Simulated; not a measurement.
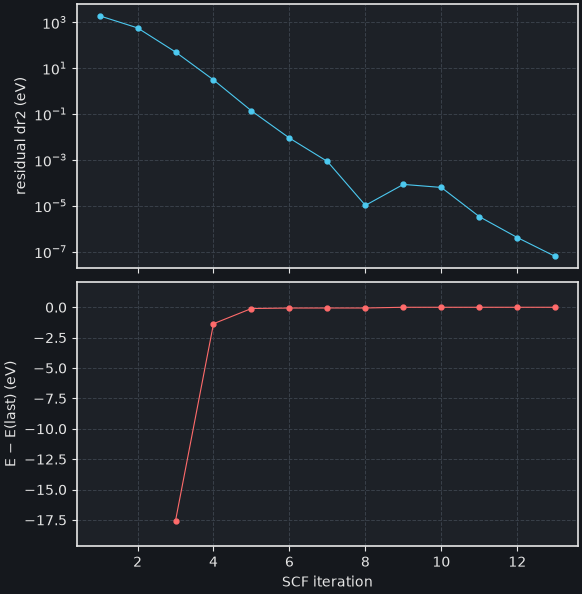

The plot shows the SCF iterations of a calculation: density residual dr2, Harris–Foulkes energy less its last value. The starting density is a sum of atomic densities corrected by a trained network. The first two energies lie far off the scale and aren't drawn.

CaHI (6 atoms in the cell), run with an electronic-structure code.

```
crystal:
  lattice:
    - [4.0221566832, 0.0, 0.0]
    - [0.0, 4.0221566832, 0.0]
    - [0.0, 0.0, 9.894652615]
  atoms:
    - { symbol: Ca, position: [0.5, 0.0, 0.1228548095] }
    - { symbol: Ca, position: [0.0, 0.5, 0.8771451905] }
    - { symbol: H, position: [0.0, 0.0, 0.0] }
    - { symbol: H, position: [0.5, 0.5, 0.0] }
    - { symbol: I, position: [0.5, 0.0, 0.7150932076] }
    - { symbol: I, position: [0.0, 0.5, 0.2849067924] }
basis:
  ecutwfc: "50 eV"
kpoints:
  mp_grid: { grid: [6, 6, 4] }
hamiltonian:
  xc: pbe
scf:
  occupations: { method: fixed }
  max_iter: 60
output:
  forces: true
  eigenvalues: true
  stress: true
```

Command:
```bash
dft run input.yaml --threads 1 --pin off --max-ram 2560MiB --backend cpu --events-out ev --progress --plain --runs-dir out
```

Question: Did the calculation converge?

Answer: The run converged; it took 13 iterations. The residual comes down, with one marked jump up, by a factor of about 8, at step 9. From the first spectrum the program read the system as an insulator and chose the Resta preconditioner.

Question: Read the residual at the first and at the last step drawn.

Answer: It starts near 2 × 10³ and ends near 6 × 10⁻⁸ eV.

Question: Is anything amiss with this input?

Answer: The input holds a fault (a cutoff far too low). The SCF closed all the same, which doesn't make the results meaningful for the real system.

Timing: the run behind this (6 atoms in its input) took 1.1 s of wall time on one thread of Arm Neoverse V2, with a peak memory of 0.25 GiB. The host was shared with other jobs. The program was a development build.
